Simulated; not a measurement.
# Formation energy and levels of the vacancy V_S in CdS (F-43m), part 2 of 2

Wanted: the transition levels of a vacancy in CdS (F-43m), from a cell of 54 host atoms with 1 S taken out.

Place-levels on r2SCAN runs: charge-transition levels and formation energies with image-charge correction and potential alignment at the atomic sites; PAW set soft_1.

So far: Set-up; Charge states; Placing the levels, r2SCAN.

## Step 3: Placing the levels, r2SCAN (continued)

Levels between the charges placed, in eV above the valence top:

```
        gap (eV)  (+2/+1)  (+1/0)  (0/−1)
r2SCAN      1.54     1.48    0.66    1.54
```

Corrections by state:

```
charge  moment (μB)  image terms and alignment (eV)  band filling (eV)  ε used  over the lowest of its charge, as the program ranks them, band filling apart (eV)
    +2          0.0                           0.334                  -   10.34                                                                              0.000
    +1          1.0                           0.015                  -   10.34                                                                              0.000
     0          0.0                           0.000                  -       -                                                                              0.000
    −1          1.0                           0.275             -0.712   10.34                                                                              0.000
```

The charged structures listed were also run neutral, and place-levels reads from each pair, by the potential or the spins, how wide the charge is by which they differ; that can be the carrier of either run.

```
charge  rms radius (Å)  spread where it is widest against the cell (Å)  wide from (Å)  reading
    +2             4.8                                            2.78           1.76     wide
    +1             2.2                                            1.29           1.76   narrow
    −1             3.8                                            2.19           1.76     wide
```

The neutral runs of these pairs need not share the spin of the lowest neutral state, and very wide values only mean spread over the cell.

From the program's caveats on the states, each cut to its opening words:

- charge +2: it parts from the run at its places by a charge that spreads by about 2.8 Å along one vector (1.8 Å or more is wide), by its potential at epsilon 6.49, taken [...]
- charge +2: its alignment with the host at atomic sites is doubtful: the mean over the far sites moves by -0.1260 eV from their farther parts to their nearer, more than [...]
- charge +1 (1 μB): its alignment with the host at atomic sites is doubtful: the mean over the far sites moves by -0.0629 eV from their farther parts to their nearer, more than [...]
- charge +1 (1 μB), −1 (1 μB): flagged: stability check not made
- charge 0: its alignment with the host at atomic sites is doubtful: the mean over the far sites moves by -0.0691 eV from their farther parts to their nearer, more than [...]
- charge −1 (1 μB): it parts from the run at its places by a charge that spreads by about 2.2 Å along one vector (1.8 Å or more is wide), by its potential at epsilon 6.49, taken [...]
- charge −1 (1 μB): a band-filling correction moves a carrier to the host's band edge, which changes its energy by -0.712 eV
- charge −1 (1 μB): the host's ions (past the first shell or, of a walk that freed a part, those that it held) aren't shown at rest: they stand up to 0.126 Å off their sites, 3.37 [...]
- charge −1 (1 μB): its moments are held at its close (magnetization.spin_locking), by a field of 0.033 eV a Bohr magneton, and its energy and levels are of the state that this [...]

The host's formation energy from the elements is -0.806 eV per atom; it sets how far the chemical potentials can move.

Limit set by the element alone; other compounds of these elements are not counted. Chemical potentials from the elements' reference states: Cd 0.00 eV, S -1.61 eV. Formation energy by charge state (Cd-rich; gap 1.54 eV):

```
charge  at valence top (eV)  at conduction bottom (eV)  correction included (eV)
    +2                -0.54                       2.53                      0.33
    +1                 0.94                       2.47                      0.02
     0                 1.59                       1.59                      0.00
    −1                 3.13                       1.60                     -0.44
```

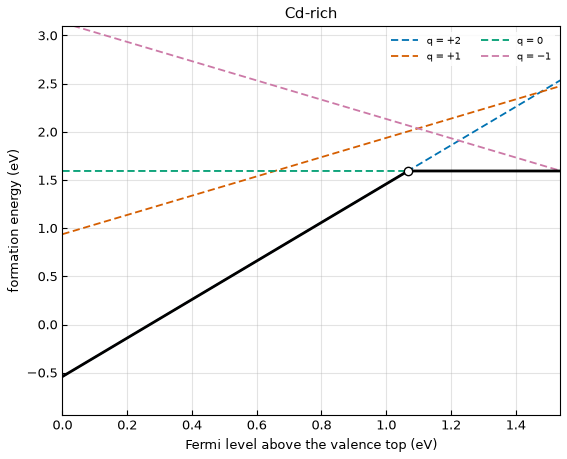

Formation energy against Fermi level; the thick line follows the lowest charge state and circles mark the transition levels.

Limit set by the element alone; other compounds of these elements are not counted. Chemical potentials from the elements' reference states: S 0.00 eV, Cd -1.61 eV. Formation energy by charge state (S-rich; gap 1.54 eV):

```
charge  at valence top (eV)  at conduction bottom (eV)  correction included (eV)
    +2                 1.07                       4.15                      0.33
    +1                 2.55                       4.09                      0.02
     0                 3.21                       3.21                      0.00
    −1                 4.75                       3.21                     -0.44
```

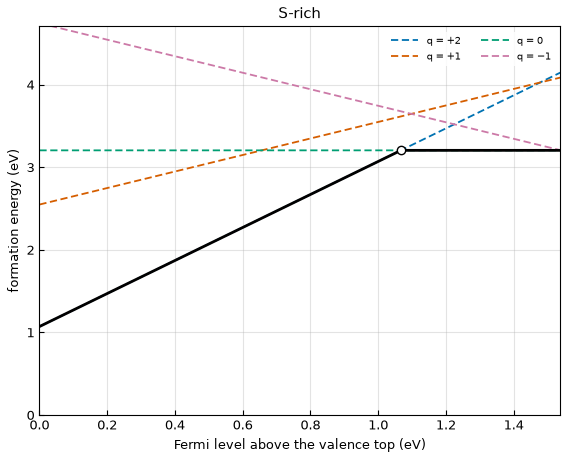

Formation energy against Fermi level; the thick line follows the lowest charge state and circles mark the transition levels.

The charge transition levels (eV, zero at the valence-band top of the host):

```
     conduction bottom  valence top
V_S               1.54         0.00
```

```
      level  energy (eV)
V_S  (+2/0)         1.07
V_S  (0/−1)         1.54
```

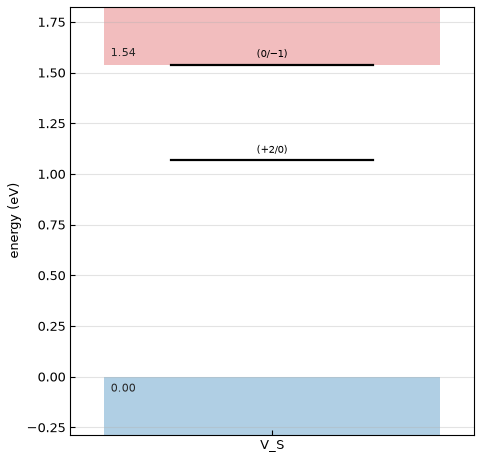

Charge transition levels. Shaded: valence and conduction bands.

## Step 4: The same at the relaxations' own k-points

The relaxations' own energies give the levels at their sampling, for comparison.

The input, levels.relax_mesh.yaml:

```yaml
host:
  run: host.relax.run
states: [qm1_M1.relax.run, q0.relax.run, qp1_M1.relax.run, qp2.relax.run]
chemical_potentials:
  S:
    energy: -905.804739
    dataset: "<sha256 of the dataset>"
```

Run with:

```
$ dft place-levels levels.relax_mesh.yaml -- --threads 6 --pin off --max-ram 37683MiB
```

What it wrote:

```text
[...]
formation energy of charge +2: +1.011 eV with the Fermi level at the valence edge
formation energy of charge +1: +2.216 eV with the Fermi level at the valence edge
formation energy of charge 0: +2.688 eV with the Fermi level at the valence edge
formation energy of charge -1: +4.250 eV with the Fermi level at the valence edge
  edges by r2scan, gap 1.518 eV; the host is sampled to repeats of 12.47 Å
[... the lines on each state left out ...]
```

Run time: 0.13 s. Hardware: 6 threads of AMD EPYC 7R13 (Zen 3), shared host.

Levels between neighbouring charges, in eV above the valence top:

```
                        gap (eV)  (+2/+1)  (+1/0)  (0/−1)
one point at (¼, ¼, ¼)      1.52     1.20    0.47    1.56
  a 2×2×2 shifted mesh      1.54     1.48    0.66    1.54
```

Going from one point at (¼, ¼, ¼) to a 2×2×2 shifted mesh moves the levels that carry no band-filling term by up to 0.27 eV and formation energies against the elements by up to 0.52 eV; band-filling terms, which differ between samplings, are in these energies.

## Step 5: Results

```json
{
  "gap of the host": "1.54 eV (r2SCAN)",
  "level (plus 2/plus 1)": "1.48 eV above the valence top, not a change between lowest states",
  "level (plus 1/0)": "0.66 eV above the valence top, not a change between lowest states",
  "level (0/minus 1)": "1.54 eV above the valence top, at the conduction bottom (2.25 eV above the valence top without the band-filling term)",
  "level (plus 2/0)": "1.07 eV above the valence top",
  "lowest of the charges placed, just above the valence top (0.02 eV)": "+2",
  "lowest of the charges placed, just below the conduction bottom (0.02 eV)": "0",
  "lowest formation energy at mid-gap of the charges run, Cd-rich": "1.00 eV",
  "lowest formation energy at mid-gap of the charges run, S-rich": "2.61 eV"
}
```

**Reading.** Of the charges placed (−1, 0, +1 and +2), the lowest changes at 1.07 eV (+2/0) above the valence top, in a gap of 1.54 eV. (+2/0) passes over charge +1, which lies 0.41 eV above the two there; a lower structure or spin state of it, if missed, would change that. Charges above +2 were not placed, so these runs say nothing of levels that involve them. States placed: +2 at 0 μB; +1 at 1 μB; 0 at 0 μB; −1 at 1 μB. Other spin states or structures, where not listed, weren't placed. The program finds carriers beyond a band edge of the host and adds a band-filling term at charge −1 (-0.71 eV); steps to such a charge show no bound level, and a defect level inside a band would be read the same way. Going from one point at (¼, ¼, ¼) to a 2×2×2 shifted mesh moves the levels that carry no band-filling term by up to 0.27 eV and formation energies against the elements by up to 0.52 eV; band-filling terms, which differ between samplings, are in these energies. The program doubts the alignment of potentials for at least one state, a sign that the cell is small. What this leaves open: r2SCAN makes the gap too small and tends to spread out bound carriers; spin–orbit coupling, which can matter with heavy atoms, is left out; force components of up to 0.16 eV/Å remain in a run at the final settings.

[Logs are printed without paths, hosts, clocks, repeated set-up lines and the standing remarks that a program may print on its own settings, such as how far it seeks lower states.]

[Hosts, paths, dates, database ids (printed as entryN), source tags and the programs' standing remarks are cut or masked in the printed files.]

[Where a table of states has a column of steps, it counts the stored structures, which are thinned; the runs took as many ionic steps or more.]

[A defect's name tells the site on which it was built; relaxed atoms can leave that site.]

[For some hosts the program warned that the k-mesh of the response run may be too coarse for force constants and the static dielectric constant; such warnings are not shown here.]
